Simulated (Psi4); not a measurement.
**quartet OH: levels of theory compared**

Aim: a comparison of 4 runs (UB3LYP/6-31G*, U-wB97X-V/aug-cc-pVTZ, UHSE06/aug-cc-pVTZ, UTPSSh/aug-cc-pVTZ) of quartet OH. 

The calculation is run with Psi4 1.11.

**Experimental background.**

The best established values for the free radical concern the A ²Σ⁺–X ²Π transition. Comb-referenced laser-induced fluorescence on a cold molecular beam puts the v = 0 origin of A at 971954529.2 MHz for ¹⁶OH and at 973940524.8 MHz for ¹⁶OD, the latter with errors of 0.021 and 0.062 MHz [1]. These are origins of an effective Hamiltonian written in N². The stretch is softer in A than in X, so zero-point energy lowers the origin by roughly 280 cm⁻¹ in OH and 200 cm⁻¹ in OD relative to the difference between the potential minima.

For OD, a fit to earlier term values gives 32528.873 cm⁻¹, counted from the lowest X level [2]. This is about 42 cm⁻¹ above the beam value because the zero of energy differs.

The rotational constants of A (v = 0) are 508601.5809 ± 0.0053 MHz for OH and 271124.841 ± 0.013 MHz for OD [1]. For X (v = 0), a global fit from earlier work gives 555661.4693 and 296158.6891 MHz [1], while another set based on earlier data has 18.5504 and 9.8831 cm⁻¹ [2]. The two OH values differ by about 0.016 cm⁻¹, probably through the form of the Hamiltonian. The spin-orbit constant of X in OH, also from earlier data, is −139.0746 cm⁻¹ [2].

Hyperfine constants of A (v = 0) come from fits that join the beam lines to earlier splittings. For the proton, b_F is 772.077 ± 0.026 MHz and c is 161.732 ± 0.068 MHz; for the deuteron they are 118.468 ± 0.020 and 24.863 ± 0.056 MHz, with eQq₀ = 0.277 ± 0.026 MHz [1]. The ratios of H to D, near 6.5, are those expected from the nuclear moments.

The D ²Σ⁻ state was measured by vacuum-ultraviolet Fourier-transform absorption in discharges through water vapour and helium. Counted from the lowest X level, its v = 0 and v = 1 origins are 81798.3457 ± 0.0084 and 84361.745 ± 0.033 cm⁻¹ in OH, and 81904.8700 ± 0.0092 and 83813.5024 ± 0.0059 cm⁻¹ in OD [2]. The vibrational intervals are thus 2563.40 and 1908.63 cm⁻¹. In OD, B is 8.22893 ± 0.00045 cm⁻¹ for v = 0 and 8.0568 ± 0.0059 cm⁻¹ for v = 1 [2].

Matrix values are less direct. The OH stretch lies at 3548.5 cm⁻¹ in irradiated, carbon-doped solid argon at 10 K [4]. A harmonic frequency for the free radical should be roughly 190 cm⁻¹ higher, mostly through anharmonicity, with some 20 cm⁻¹ due to the matrix. In solid neon at 7 K, OH from photolysed trace water shows sharp lines at 308 and 283 nm [3], which match the 0–0 and 1–0 bands of A–X.

The most doubtful value for structural comparison is B = 15.201 ± 0.014 cm⁻¹ for D (v = 0) in OH, a locally perturbed level fitted with higher-order terms [2]. It is about two per cent below what mass scaling from OD gives.

Sources

[1] "Precision spectra of $A\, ^2\Sigma^+,v'=0 \leftarrow X\, ^2\Pi_{3/2},v''=0,J''=3/2$ transitions in $^{16}$OH and $^{16}$OD" (2018, arXiv:1805.10194)
[2] "High-resolution one-photon absorption spectroscopy of the $D\,{}^2\Sigma^- \leftarrow X\,{}^2\Pi$ system of radical OH and OD" (2017, arXiv:1709.02509)
[3] "Can neutral and ionized PAHs be carriers of the UV extinction bump and the diffuse interstellar bands?" (2011, arXiv:1108.2972)
[4] "Laboratory experiments on the low temperature formation of carbonaceous grains in the ISM" (2017, arXiv:1710.08445)

This is context; the session makes no direct comparison.

## Step 1: Starting point

OH has 2 atoms, charge 0, and is taken as a quartet. As SMILES of the parent species, `[OH]`. The coordinates come from a PBE0-D4/def2-TZVP relaxation. That shape belongs to the parent species and isn't relaxed for this state.

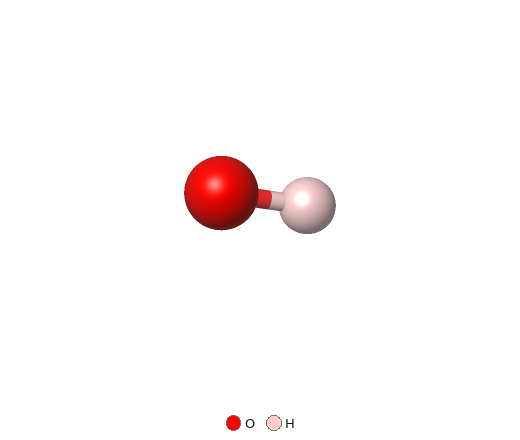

Viewed from a chosen angle; oxygen red, hydrogen pink.

## Step 2: The energy at UB3LYP/6-31G(d) (Cartesian functions) (run 1)

input.inp reads:

```
memory 2200 mb

molecule molecule1 {
  0 4
  O      0.415880    -0.133150     0.214550
  H     -0.415880     0.133150    -0.214550
  units angstrom
  symmetry c1
}

set basis 6-31G*
set reference uks
set puream false
set e_convergence 1e-09
set d_convergence 1e-08
set scf_type pk
set dft_radial_points 99
set dft_spherical_points 590
set maxiter 100

e_tot, wfn = energy("b3lyp", return_wfn=True)
oeprop(wfn, "LOWDIN_CHARGES", "WIBERG_LOWDIN_INDICES", "MULLIKEN_CHARGES", title="B3LYP")
print_variables()
```

The run is started by

```bash
$ psi4 -i input.inp -o input.out -n 1
```

input.out:

```text
[...]
  Running in c1 symmetry.
[...]
  Nuclear repulsion =    4.350574239688279
[...]
  Multiplicity = 4
[...]
  Nalpha       = 6
  Nbeta        = 3
[...]
    Number of basis functions: 17
[...]
   @UKS iter   1:   -75.40484317116380   -6.33312e-02   7.54655e-03 DIIS/ADIIS
[...]
   @UKS iter   9:   -75.41347905092482   -9.94760e-14   1.13602e-09 DIIS
[...]
   @S^2 Observed:                3.752278526E+00
[...]
    Orbital Energies [Eh]
    ---------------------
    Alpha Occupied:
       1A    -19.433765     2A     -1.202324     3A     -0.631496
       4A     -0.586552     5A     -0.586552     6A     -0.033901
    Alpha Virtual:
       7A      0.664363     8A      0.689587     9A      0.689587
      10A      0.754994    11A      0.984405    12A      1.553613
      13A      1.553613    14A      1.555653    15A      1.555653
      16A      2.276103    17A      3.191898
    Beta Occupied:
[...]
  @UKS Final Energy:   -75.41347905092482
   => Energetics <=
    Nuclear Repulsion Energy =              4.3505742396882789
    One-Electron Energy =                -110.9684716473675508
    Two-Electron Energy =                  38.3379518028850867
    DFT Exchange-Correlation Energy =      -7.1335334461306354
    Empirical Dispersion Energy =           0.0000000000000000
    VV10 Nonlocal Energy =                  0.0000000000000000
    Total Energy =                        -75.4134790509248205
[...]
 Multipole Moments:
 ------------------------------------------------------------------------------------
     Multipole            Electronic (a.u.)      Nuclear  (a.u.)        Total (a.u.)
 ------------------------------------------------------------------------------------
 L = 1.  Multiply by 2.5417464519 to convert [e a0] to [Debye]
 Dipole X            :          0.0000000            0.0000000            0.0000000
 Dipole Y            :          0.0000000           -0.0000000            0.0000000
 Dipole Z            :          1.9066278           -0.8578758            1.0487520
 Magnitude           :                                                    1.0487520
[...]
  Mulliken Charges: (a.u.)
   Center  Symbol    Alpha    Beta     Spin     Total
       1     O     4.73437  2.82009  1.91427  0.44554
       2     H     1.26563  0.17991  1.08573 -0.44554
   Total alpha =  6.00000, Total beta =  3.00000, Total charge = -0.00000
  Lowdin Charges: (a.u.)
   Center  Symbol    Alpha    Beta     Spin     Total
       1     O     4.97751  2.75122  2.22628  0.27127
       2     H     1.02249  0.24878  0.77372 -0.27127
  Total alpha =  6.00000, Total beta =  3.00000, Total charge = -0.00000
[...]
```

Wall time 2.5 s (1 thread of Intel Xeon 6975P-C (Granite Rapids), shared host); peak memory 0.26 GiB.

## Step 3: A single-point energy at U-wB97X-V/aug-cc-pVTZ (run 2)

ho.xyz reads:

```xyz
2
HO
O      0.415880    -0.133150     0.214550
H     -0.415880     0.133150    -0.214550
```

run.py reads:

```python
import psi4

psi4.set_memory(2200000000)
psi4.set_num_threads(1)
psi4.core.set_output_file('psi4.out', False)

with open('ho.xyz') as f:
    atoms = ''.join(f.readlines()[2:])
mol = psi4.geometry('0 4\n' + atoms + 'symmetry c1')

psi4.set_options({
    'basis': 'aug-cc-pVTZ',
    'reference': 'uks',
    'puream': True,
    'e_convergence': 1e-09,
    'd_convergence': 1e-08,
    'scf_type': 'pk',
    'dft_radial_points': 99,
    'dft_spherical_points': 590,
    'maxiter': 100,
})

energy_value, wavefunction = psi4.energy("wb97x-v", molecule=mol, return_wfn=True)
print('E =', round(energy_value, 9))
```

The run is started by

```bash
$ python run.py
```

psi4.out:

```text
[...]
  Running in c1 symmetry.
[...]
  Nuclear repulsion =    4.350574239688279
[...]
  Multiplicity = 4
[...]
  Nalpha       = 6
  Nbeta        = 3
[...]
    Number of basis functions: 69
[...]
   @UKS iter   1:   -75.42483297731529   -2.63021e-01   3.15885e-03 ADIIS/DIIS
[...]
   @UKS iter  11:   -75.45565302896338   -4.74643e-12   3.41238e-09 DIIS
[...]
   @S^2 Observed:                3.753193789E+00
[...]
    Orbital Energies [Eh]
    ---------------------
    Alpha Occupied:
       1A    -19.576147     2A     -1.401419     3A     -0.813768
       4A     -0.766199     5A     -0.766199     6A     -0.192349
    Alpha Virtual:
       7A      0.064840     8A      0.095460     9A      0.095460
      10A      0.112616    11A      0.195020    12A      0.229907
      13A      0.229907    14A      0.340584    15A      0.503793
      16A      0.503794    17A      0.513655    18A      0.600569
      19A      0.600569    20A      0.689931    21A      0.689931
      22A      0.736015    23A      0.759546    24A      0.857752
      25A      0.857752    26A      0.887639    27A      0.887639
[...]
  @UKS Final Energy:   -75.45565302896338
   => Energetics <=
    Nuclear Repulsion Energy =              4.3505742396882789
    One-Electron Energy =                -110.4478532358165381
    Two-Electron Energy =                  36.7745367107484853
    DFT Exchange-Correlation Energy =      -6.1715795221235634
    Empirical Dispersion Energy =           0.0000000000000000
    VV10 Nonlocal Energy =                  0.0386687785399566
    Total Energy =                        -75.4556530289633827
[...]
 Multipole Moments:
 ------------------------------------------------------------------------------------
     Multipole            Electronic (a.u.)      Nuclear  (a.u.)        Total (a.u.)
 ------------------------------------------------------------------------------------
 L = 1.  Multiply by 2.5417464519 to convert [e a0] to [Debye]
 Dipole X            :          0.0000000            0.0000000            0.0000000
 Dipole Y            :         -0.0000000           -0.0000000           -0.0000000
 Dipole Z            :          2.0900858           -0.8578758            1.2322100
 Magnitude           :                                                    1.2322100
[...]
```

On the terminal:

```text
E = -75.455653029
```

It took 10 s on 1 thread of Intel Xeon 6975P-C (Granite Rapids), shared host; peak memory 0.52 GiB.

## Step 4: The energy at UHSE06/aug-cc-pVTZ (run 3)

ho.xyz is that of step 3.

ho.py reads:

```python
import psi4

psi4.set_memory('2200 MB')
psi4.set_num_threads(1)
psi4.core.set_output_file('output.dat', False)

with open('ho.xyz') as f:
    atoms = ''.join(f.readlines()[2:])
molecule = psi4.geometry('0 4\n' + atoms + 'symmetry c1\nno_reorient\nno_com')

options = {'reference': 'uks', 'puream': True, 'e_convergence': 1e-09, 'd_convergence': 1e-08, 'scf_type': 'pk', 'dft_radial_points': 99, 'dft_spherical_points': 590, 'maxiter': 100}
psi4.set_options(options)

result, w = psi4.energy('hse06/aug-cc-pVTZ', return_wfn=True)
print(f'hse06/aug-cc-pVTZ energy: {result:.10f} Eh')
```

The run is started by

```bash
$ python ho.py
```

output.dat:

```text
[...]
  Running in c1 symmetry.
[...]
  Nuclear repulsion =    4.350574239688279
[...]
  Multiplicity = 4
[...]
  Nalpha       = 6
  Nbeta        = 3
[...]
    Number of basis functions: 69
[...]
   @UKS iter   1:   -75.40391534501001   -1.42583e-01   2.55079e-03 ADIIS/DIIS
[...]
   @UKS iter   9:   -75.42086359953962   -1.54898e-12   5.28987e-09 DIIS
[...]
   @S^2 Observed:                3.753282319E+00
[...]
    Orbital Energies [Eh]
    ---------------------
    Alpha Occupied:
       1A    -19.561430     2A     -1.294943     3A     -0.700602
       4A     -0.663679     5A     -0.663679     6A     -0.114316
    Alpha Virtual:
       7A      0.004338     8A      0.025239     9A      0.025239
      10A      0.045173    11A      0.113642    12A      0.140966
      13A      0.140966    14A      0.249964    15A      0.391864
      16A      0.391864    17A      0.414341    18A      0.495576
      19A      0.495576    20A      0.576505    21A      0.576505
      22A      0.635180    23A      0.649452    24A      0.741710
      25A      0.741710    26A      0.768674    27A      0.768674
[...]
  @UKS Final Energy:   -75.42086359953962
   => Energetics <=
    Nuclear Repulsion Energy =              4.3505742396882789
    One-Electron Energy =                -110.4727061627777402
    Two-Electron Energy =                  37.4038426254383864
    DFT Exchange-Correlation Energy =      -6.7025743018885482
    Empirical Dispersion Energy =           0.0000000000000000
    VV10 Nonlocal Energy =                  0.0000000000000000
    Total Energy =                        -75.4208635995396151
[...]
 Multipole Moments:
 ------------------------------------------------------------------------------------
     Multipole            Electronic (a.u.)      Nuclear  (a.u.)        Total (a.u.)
 ------------------------------------------------------------------------------------
 L = 1.  Multiply by 2.5417464519 to convert [e a0] to [Debye]
 Dipole X            :         -4.5261583            5.5012951            0.9751368
 Dipole Y            :          1.4491151           -1.7613192           -0.3122042
 Dipole Z            :         -2.3350180            2.8380852            0.5030672
 Magnitude           :                                                    1.1408067
[...]
```

Standard output:

```text
hse06/aug-cc-pVTZ energy: -75.4208635995 Eh
```

It took 7.2 s on 1 thread of Intel Xeon 6975P-C (Granite Rapids), shared host; peak memory 0.52 GiB.

## Step 5: A single-point energy at UTPSSh/aug-cc-pVTZ (run 4)

calc.inp reads:

```
memory 2.2 GB

molecule molecule1 {
  0 4
  O
  H 1 0.973071
  symmetry c1
}

set basis aug-cc-pVTZ
set reference uks
set puream true
set e_convergence 1e-09
set d_convergence 1e-08
set scf_type pk
set dft_radial_points 99
set dft_spherical_points 590
set maxiter 100

energy("tpssh")
```

The run is started by

```bash
$ psi4 calc.inp calc.out -n 1
```

calc.out:

```text
[...]
  Running in c1 symmetry.
[...]
  Nuclear repulsion =    4.350574300703649
[...]
  Multiplicity = 4
[...]
  Nalpha       = 6
  Nbeta        = 3
[...]
    Number of basis functions: 69
[...]
   @UKS iter   1:   -75.47980645879643   -1.21779e-01   2.42418e-03 ADIIS/DIIS
[...]
   @UKS iter   9:   -75.49411594058375   -7.00595e-12   3.79658e-09 DIIS
[...]
   @S^2 Observed:                3.753658716E+00
[...]
    Orbital Energies [Eh]
    ---------------------
    Alpha Occupied:
       1A    -19.418813     2A     -1.251845     3A     -0.669889
       4A     -0.631823     5A     -0.631823     6A     -0.109416
    Alpha Virtual:
       7A      0.010479     8A      0.034549     9A      0.034549
      10A      0.052622    11A      0.119338    12A      0.144403
      13A      0.144403    14A      0.249387    15A      0.399692
      16A      0.399692    17A      0.417659    18A      0.500155
      19A      0.500155    20A      0.579865    21A      0.579865
      22A      0.637651    23A      0.652758    24A      0.748444
      25A      0.748444    26A      0.776605    27A      0.776605
[...]
  @UKS Final Energy:   -75.49411594058375
   => Energetics <=
    Nuclear Repulsion Energy =              4.3505743007036486
    One-Electron Energy =                -110.5019665368586175
    Two-Electron Energy =                  38.5727315505072141
    DFT Exchange-Correlation Energy =      -7.9154552549359893
    Empirical Dispersion Energy =           0.0000000000000000
    VV10 Nonlocal Energy =                  0.0000000000000000
    Total Energy =                        -75.4941159405837539
[...]
 Multipole Moments:
 ------------------------------------------------------------------------------------
     Multipole            Electronic (a.u.)      Nuclear  (a.u.)        Total (a.u.)
 ------------------------------------------------------------------------------------
 L = 1.  Multiply by 2.5417464519 to convert [e a0] to [Debye]
 Dipole X            :          0.0000000            0.0000000            0.0000000
 Dipole Y            :          0.0000000            0.0000000            0.0000000
 Dipole Z            :         -2.0458404            0.8578758           -1.1879646
 Magnitude           :                                                    1.1879646
[...]
```

Run time: 8.7 s. Hardware: 1 thread of Intel Xeon 6975P-C (Granite Rapids), shared host; peak memory 0.84 GiB.

## Step 6: All runs side by side

```csv
run,level,Cartesian functions,energy (Eh),dipole moment (D),HOMO energy (eV),⟨S²⟩,wall time
1,UB3LYP/6-31G* (Cartesian functions),yes,-75.413479,2.67,-0.92,3.752,2.5 s
2,U-wB97X-V/aug-cc-pVTZ,no,-75.455653,3.13,-5.23,3.753,10 s
3,UHSE06/aug-cc-pVTZ,no,-75.420864,2.90,-3.11,3.753,7.2 s
4,UTPSSh/aug-cc-pVTZ,no,-75.494116,3.02,-2.98,3.754,8.7 s
```

## Step 7: What came out

| quantity | value |
| --- | --- |
| run 4: total energy | -75.49412 Eh |
| run 4: dipole moment | 3.02 D |
| run 4: HOMO energy (highest over α and β) | -2.98 eV |
| run 4: ⟨S²⟩ | 3.754 |

In words: The dipole moment (its size) runs from 2.67 D (UB3LYP/6-31G*) to 3.13 D (U-wB97X-V/aug-cc-pVTZ). The two ends differ in method and basis. Totals of different functionals can't be ranked against each other. All runs together took 29 s, the longest 10 s.
